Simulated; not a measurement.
## A convergence test on CsPb2Cl5 (I4/mcm): k mesh of the density

Aim: see how gap, energy and time of CsPb2Cl5 (I4/mcm) follow the k mesh of the density.

Program: an electronic-structure code. Level of theory: DFT, LDA, plane waves, PAW. Results are calculated unless marked as measured.

### 1. The structure

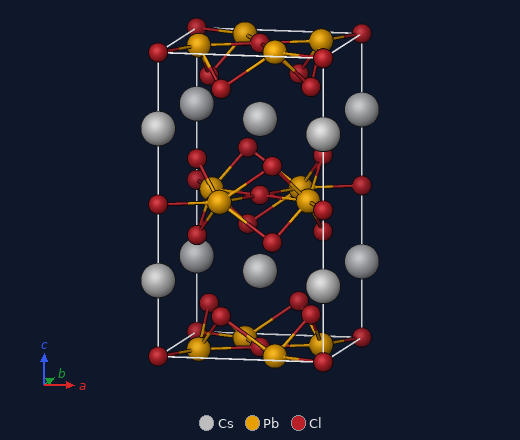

The cell as given, slightly off an axis (caesium light grey, lead orange, chlorine red). This picture shows the conventional cell, with its axes. Some periodic images of atoms are drawn too.

The cell and positions come from the Crystallography Open Database and are kept as given unless a step says otherwise. Spin-orbit coupling is left out unless a step names it. The default PAW set here is soft_2. Its files were made with PBE.

### 2. k mesh of the density: 2×2×2

Input file input.yaml:

```yaml
crystal:
  lattice:
    - [-4.0535, 4.0535, 7.349]
    - [4.0535, -4.0535, 7.349]
    - [4.0535, 4.0535, -7.349]
  atoms:
    - { symbol: Cs, position: [0.25, 0.25, 0.0] }
    - { symbol: Cs, position: [0.75, 0.75, 0.0] }
    - { symbol: Pb, position: [0.33162, 0.16838, 0.5] }
    - { symbol: Pb, position: [0.16838, 0.66838, 0.83676] }
    - { symbol: Pb, position: [0.66838, 0.83162, 0.5] }
    - { symbol: Pb, position: [0.83162, 0.33162, 0.16324] }
    - { symbol: Cl, position: [0.2805, 0.4707, 0.5] }
    - { symbol: Cl, position: [0.4707, 0.9707, 0.1902] }
    - { symbol: Cl, position: [0.9707, 0.7805, 0.5] }
    - { symbol: Cl, position: [0.7805, 0.2805, 0.8098] }
    - { symbol: Cl, position: [0.2195, 0.7195, 0.1902] }
    - { symbol: Cl, position: [0.0293, 0.2195, 0.5] }
    - { symbol: Cl, position: [0.5293, 0.0293, 0.8098] }
    - { symbol: Cl, position: [0.7195, 0.5293, 0.5] }
    - { symbol: Cl, position: [0.0, 0.0, 0.0] }
    - { symbol: Cl, position: [0.5, 0.5, 0.0] }
kpoints:
  mp_grid: { grid: [2, 2, 2] }
  band_path:
    path:
      - [0.0, 0.0, 0.0]
      - [0.0, 0.0, 0.5]
      - [0.25, 0.25, 0.25]
      - [0.0, 0.5, 0.0]
      - [0.5, 0.5, -0.5]
      - [0.32605782, 0.67394218, -0.32605782]
      - [-0.32605782, 0.32605782, 0.32605782]
      - [-0.15211564, 0.15211564, 0.5]
      - [-0.260846256, 0.260846256, 0.260846256]
      - [0.0, 0.0, 0.35]
    npoints: 1
hamiltonian:
  xc: lda
scf:
  occupations: { method: fixed }
  n_extra_bands: 9
output:
  eigenvalues: true
```

The run is started by

```sh
$ dft run input.yaml --threads 3 --pin off --max-ram 92160MiB --backend cuda --events-out ev --progress --plain --runs-dir out --devices 1 --max-vram 13GiB
```

Numbers of over 12 decimals in the logs are rounded to 6 here.

What it wrote:

```text
scf.n_extra_bands = 9 over 72 filled bands (N_el = 144.0): the run solves 81 bands
GPUs: using 1 of 1 available (devices: 1).
Engine: dft, x86_64-unknown-linux-gnu
Pseudopotentials: kind: paw
Pseudopotential: Cs, paw, valence charge 9, recommended cutoff 420 eV (normal), Cs.paw
Pseudopotential: Pb, paw, valence charge 14, recommended cutoff 420 eV (normal), Pb.paw
Pseudopotential: Cl, paw, valence charge 7, recommended cutoff 420 eV (normal), Cl.paw
Functional definition: SPW92
  exchange = slater_x
  correlation = pw_c
concurrent solve slots: 2 of 3 are kept, ahead of what memory takes: no pass of the eigensolver takes more rounds on 2
device memory: the entry about to start is reckoned to put 4.9 GiB on a device that reports 45.7 GiB free (of which the cap on the GPU budget leaves the run 13.0 GiB)
GPU FFT provider: cuFFT
GPU libraries: cuBLAS 13.8.2, cuFFT 12.4.0, cuSOLVER 12.3.4
Crystal: 16 atoms, lattice volume = 483.002 Å³
Basis set: ecut = 420 eV, 9485 PW (Γ)
Bands: 81, of which v1, the nominal top of the filled ones, is band 72 counted from 1 (71 counted from 0)
Symmetry: 16 space group operations
Space group: I4/mcm (ITA 140), of the structure as read, at distance tolerance 7.8e-5 Å
k-points: 4 of 8
Non-local potential: Cs, projectors of the file, l = 0: 3, l = 1: 2, l = 2: 2, l = 3: 2
Non-local potential: Pb, projectors of the file, l = 0: 2, l = 1: 2, l = 2: 2, l = 3: 2
Non-local potential: Cl, projectors of the file, l = 0: 2, l = 1: 2, l = 2: 2
PAW form: soft (Blöchl's): semilocal exchange-correlation on the pseudo side does not see the compensation charge
PAW frozen core: Cs, regenerated for the run's functional, and the local potential with it (the file was generated under x = pbe(κ = 0.804, μ = 0.219515), c = pbe(β = 0.066725))
PAW frozen core: Pb, regenerated for the run's functional, and the local potential with it (the file was generated under x = pbe(κ = 0.804, μ = 0.219515), c = pbe(β = 0.066725))
PAW frozen core: Cl, regenerated for the run's functional, and the local potential with it (the file was generated under x = pbe(κ = 0.804, μ = 0.219515), c = pbe(β = 0.066725))
PAW one-centre angular grid: Cs, 194 points (default); XC on 64 Gauss nodes
PAW one-centre angular grid: Pb, 590 points (default); XC on 64 Gauss nodes
PAW one-centre angular grid: Cl, 110 points (default); XC on 64 Gauss nodes
Initial density: superposition of atomic densities (neutral atoms: chi_scale 0, normalization atom), corrected by the library's trained network
Initial wavefunctions: pseudopotential atomic-orbital guess
GPU buffer pool allocated for 262144 grid points (all kernels)
GPU transforms: local potential and band sums: pruned to the plane-wave sphere, on 64×64×64
Functional: x = slater, c = lda
SCF iter   1: F=—  HF=-67881.793446 eV  |F-HF|=—  |Δ(HF+E_count)|=         —  Δρ=6.28e-3  dr2=2.32e-1  ethr=1.77e-3  ⟨swp⟩=5.0  Hψ=1240  notcnv=0  defer=15
preconditioner: auto → Resta (q_TF=auto, 2.230 Å⁻¹)  ε∞=3.6  [insulator: Δε(μ)=3.501 eV  Ē_g=12.506 eV  n_scr=88 (ndim 8)  ℏωp=20.3 eV  f_vac=0.077  ε∞_Penn≈3.6]
SCF iter   2: F=—  HF=-67881.728610 eV  |F-HF|=—  |Δ(HF+E_count)|=   6.48e-2  Δρ=2.86e-3  dr2=3.26e-2  ethr=1.61e-4  ⟨swp⟩=2.2  Hψ=681  notcnv=0  defer=28
SCF iter   3: F=—  HF=-67881.719171 eV  |F-HF|=—  |Δ(HF+E_count)|=   9.44e-3  Δρ=7.54e-4  dr2=2.69e-3  ethr=2.26e-5  ⟨swp⟩=2.0  Hψ=442  notcnv=0  defer=28
SCF iter   4: F=—  HF=-67881.718709 eV  |F-HF|=—  |Δ(HF+E_count)|=   4.62e-4  Δρ=1.30e-4  dr2=1.15e-4  ethr=1.87e-6  ⟨swp⟩=2.2  Hψ=474  notcnv=0  defer=26
SCF iter   5: F=—  HF=-67881.718761 eV  |F-HF|=—  |Δ(HF+E_count)|=   5.13e-5  Δρ=3.32e-5  dr2=7.99e-6  ethr=8.01e-8  ⟨swp⟩=2.0  Hψ=547  notcnv=0  defer=11
SCF iter   6: F=—  HF=-67881.719079 eV  |F-HF|=—  |Δ(HF+E_count)|=   3.19e-4  Δρ=1.25e-5  dr2=1.23e-6  ethr=5.55e-9  ⟨swp⟩=2.0  Hψ=552  notcnv=0  defer=10
SCF iter   7: F=-67881.719079 eV  HF=-67881.719079 eV  |F-HF|=6.78e-9  |Δ(HF+E_count)|=   4.37e-8  Δρ=2.51e-6  dr2=4.05e-8  ethr=6.94e-11  ⟨swp⟩=9.5  Hψ=1604  notcnv=0
SCF 1 converged in 7 iterations: F = -67881.719079 eV  dr2 = 4.05e-8
[...]
device memory: the entry about to start is reckoned to put 4.3 GiB on a device that reports 56.3 GiB free (of which the cap on the GPU budget leaves the run 13.0 GiB)
NSCF: frozen V_eff on 10 k-points
SCF converged after 7 iterations
Free energy (F): -67881.719079 eV
Harris-Foulkes:  -67881.719079 eV  (|F-HF|=6.78e-9)
Internal energy: -67881.719079 eV  (E = F + TS)
E sigma→0 (E₀):  -67881.719079 eV
Fermi energy:    3.171073 eV
--- Per-component energies (eV) ---
  E_band       = -689.095473
  E_kinetic    = 3037.602469
  E_local      = -9219.573006  (includes V_loc(G=0)·N_el)
  E_nonlocal   = 1784.100243
  E_hartree    = 3530.993164
  E_xc         = -2281.400372
  E_vxc        = -2001.120369  (∫ρ·V_xc dr)
  E_paw        = -56455.125122  (= ΣΔE_a)
  E_vpaw       = -1352.096836  (= ΣTr[D̂ρ^β])
  E_aug_tail   = 0.001173  (compensation charges beyond the density's cutoff)
  E_ewald      = -8280.452805
  E_core_change = 2.135175  (= ΣΔE_core)
  E_smearing   = -0.000000  (= −TS)
  E_closure    = -0.000000  (closes the sum)
  Σ components = -67881.719079   (vs F -67881.719079, Δ=0.00e0)
--- Band table (eV) ---
  k-point 0: bands = [... 68 lower, 2.6605, 2.6733, 2.9402, 2.9402, 6.8189, 7.1618, 7.2694, 7.4374, ... 5 higher]
  k-point 1: bands = [... 68 lower, 2.9295, 2.9496, 2.9748, 3.0653, 6.8772, 6.8952, 7.4850, 7.5309, ... 5 higher]
  k-point 2: bands = [... 68 lower, 2.6653, 2.6653, 3.1711, 3.1711, 7.4388, 7.4388, 7.5108, 7.5108, ... 5 higher]
  k-point 3: bands = [... 68 lower, 2.7633, 2.8868, 2.9602, 2.9602, 6.7852, 6.8628, 7.0177, 7.4013, ... 5 higher]
```

The job ended after 8.3 s (1 × NVIDIA H100 80GB HBM3 (shared by 6 runs) with 3 threads of AMD EPYC 7R13 (Zen 3), shared host; peak memory 1 GiB; 7.4 s of CPU time).

The column dr2 measures how far the density is from self-consistency, as an energy; F and HF (Harris–Foulkes) agree once it is small.

Numbers from this step:

| Item | Value |
| --- | --- |
| gap | 3.585 eV |
| valence top at | k = (-0.261, 0.261, 0.261) |
| conduction bottom at | M |
| least direct gap | 3.753 eV |

The gap is indirect, with the least direct gap 0.17 eV higher.

### 3. k mesh of the density: 4×4×4 (the default)

input.yaml, the sections that differ from step 2:

```yaml
kpoints:
  mp_grid: { grid: [4, 4, 4] }
  band_path:
    path:
      - [[0.0, 0.0, 0.0], [0.0, 0.0, 0.5], [0.25, 0.25, 0.25], [0.0, 0.5, 0.0], [0.0, 0.0, 0.0], [0.5, 0.5, -0.5], [0.32605782, 0.67394218, -0.32605782]]
      - [[-0.32605782, 0.32605782, 0.32605782], [0.0, 0.0, 0.0]]
      - [[0.0, 0.0, 0.5], [-0.15211564, 0.15211564, 0.5]]
      - [[0.5, 0.5, -0.15211564], [0.5, 0.5, -0.5]]
    npoints: 10
scf:
  occupations: { method: fermi_dirac, width: 0.02 }
  n_extra_bands: 9
output:
  eigenvalues: true
  write_density: true
  write_potential: true
  elf: true
  volumetric_format: npy
# crystal, hamiltonian: as in step 2
```

What it wrote:

```text
[...]
GPUs: using 1 of 1 available (devices: 1).
[...]
GPU FFT provider: cuFFT
GPU libraries: cuBLAS 13.8.2, cuFFT 12.4.0, cuSOLVER 12.3.4
Crystal: 16 atoms, lattice volume = 483.002 Å³
Basis set: ecut = 420 eV, 9485 PW (Γ)
Bands: 81, of which v1, the nominal top of the filled ones, is band 72 counted from 1 (71 counted from 0)
[... 1 set-up line as in the run before ...]
[...]
k-points: 13 of 64
[...]
--- Band table (eV; the first three rows and the last of 13) ---
  k-point 0: bands = [... 68 lower, 2.6607, 2.6728, 2.9403, 2.9403, 6.8191, 7.1620, 7.2695, 7.4374, ... 5 higher]
  k-point 1: bands = [... 68 lower, 2.6440, 2.8262, 2.9254, 3.1013, 6.9307, 7.2850, 7.3761, 7.7002, ... 5 higher]
  k-point 2: bands = [... 68 lower, 2.9297, 2.9498, 2.9747, 3.0652, 6.8774, 6.8953, 7.4850, 7.5310, ... 5 higher]
  k-point 12: bands = [... 68 lower, 2.7629, 2.8870, 2.9604, 2.9604, 6.7854, 6.8629, 7.0178, 7.4014, ... 5 higher]
[key lines of the parts left out:]
SCF converged after 7 iterations
Free energy (F): -67881.723519 eV
Fermi energy:    5.009538 eV
```

Wall time 19 s (1 × NVIDIA H100 80GB HBM3 (shared by 6 runs) with 3 threads); peak memory 1.2 GiB.

Numbers from this step:

| Item | Value |
| --- | --- |
| gap | 3.585 eV |
| valence top at | k = (-0.261, 0.261, 0.261) |
| conduction bottom at | M |
| least direct gap | 3.753 eV |

The gap is 3.585 eV, as in the run before at this level.

### 4. k mesh of the density: 6×6×6

input.yaml, the sections that differ from step 3:

```yaml
kpoints:
  mp_grid: { grid: [6, 6, 6] }
  band_path:
    path:
      - [0.0, 0.0, 0.0]
      - [0.0, 0.0, 0.5]
      - [0.25, 0.25, 0.25]
      - [0.0, 0.5, 0.0]
      - [0.5, 0.5, -0.5]
      - [0.32605782, 0.67394218, -0.32605782]
      - [-0.32605782, 0.32605782, 0.32605782]
      - [-0.15211564, 0.15211564, 0.5]
      - [-0.260846256, 0.260846256, 0.260846256]
      - [0.0, 0.0, 0.35]
    npoints: 1
scf:
  occupations: { method: fixed }
  n_extra_bands: 9
output:
  eigenvalues: true
# crystal, hamiltonian: as in step 3
```

What it wrote:

```text
[...]
GPUs: using 1 of 1 available (devices: 1).
[...]
GPU FFT provider: cuFFT
GPU libraries: cuBLAS 13.8.2, cuFFT 12.4.0, cuSOLVER 12.3.4
Crystal: 16 atoms, lattice volume = 483.002 Å³
Basis set: ecut = 420 eV, 9485 PW (Γ)
Bands: 81, of which v1, the nominal top of the filled ones, is band 72 counted from 1 (71 counted from 0)
[... 1 set-up line as in the run before ...]
[...]
k-points: 30 of 216
[...]
--- Band table (eV; the first three rows and the last of 30) ---
  k-point 0: bands = [... 68 lower, 2.6607, 2.6728, 2.9403, 2.9403, 6.8191, 7.1620, 7.2695, 7.4374, ... 5 higher]
  k-point 1: bands = [... 68 lower, 2.6701, 2.7556, 2.9280, 2.9914, 6.9404, 7.2975, 7.3870, 7.4751, ... 5 higher]
  k-point 2: bands = [... 68 lower, 2.6731, 2.9171, 2.9274, 3.1547, 6.9112, 7.1164, 7.4976, 7.6486, ... 5 higher]
  k-point 29: bands = [... 68 lower, 2.7629, 2.8870, 2.9604, 2.9604, 6.7854, 6.8629, 7.0178, 7.4014, ... 5 higher]
[key lines of the parts left out:]
SCF converged after 7 iterations
Free energy (F): -67881.723523 eV
Fermi energy:    3.192663 eV
```

The job ended after 18 s (1 × NVIDIA H100 80GB HBM3 (shared by 6 runs) with 3 threads; peak memory 1 GiB; 28 s of CPU time).

Numbers from this step:

| Item | Value |
| --- | --- |
| gap | 3.585 eV |
| valence top at | k = (-0.261, 0.261, 0.261) |
| conduction bottom at | M |
| least direct gap | 3.753 eV |

The gap is 3.585 eV, as in the run before at this level.

### 5. The series

Differences are against the last row; a negative gap means that bands overlap, and a run with a band path holds that path's time. Times are wall times on 1 × NVIDIA H100 80GB HBM3 (shared by 6 runs) with 3 threads of AMD EPYC 7R13 (Zen 3), shared host, good to a factor of about two.

| k mesh of the density | gap (eV) | direct gap (eV) | gap error (eV) | energy error (meV/atom) | irreducible k | time |
| --- | --- | --- | --- | --- | --- | --- |
| 2×2×2 | 3.585 | 3.753 | −0.0001 | +0.3 | 4 | 8.3 s |
| 4×4×4 | 3.585 | 3.753 | +0.000 | +0.0 | 13 | 19 s |
| 6×6×6 | 3.585 | 3.753 | +0.000 | +0.0 | 30 | 18 s |

### 6. Summary of results

- 2×2×2: 3.585 eV
- 4×4×4: 3.585 eV
- 6×6×6: 3.585 eV

**Reading.** The gap holds to 0.02 eV from 2×2×2 on, the cheapest setting tried. At 2×2×2 the gap is off by −0.0001 eV and the energy by +0 meV/atom. The gap is read over the mesh and added points near the edges, so meshes differ mainly through the density and, for a hybrid, the exchange operator.

[Paths, hosts, dates, memory and timing lines, banners, echoed tables and standing remarks are left out of the program output.]

[Logs are printed without paths, hosts, clocks, repeated set-up lines and the standing remarks that a program may print on its own settings, such as how far it seeks lower states.]

[Runs of the session that timed out or met a known fault of the program may be left out.]

[Cells called generated may have been cut or substituted from an entry of the Crystallography Open Database or the Materials Project.]

[Hosts, paths, dates, database ids (printed as entryN), source tags and the programs' standing remarks are cut or masked in the printed files.]
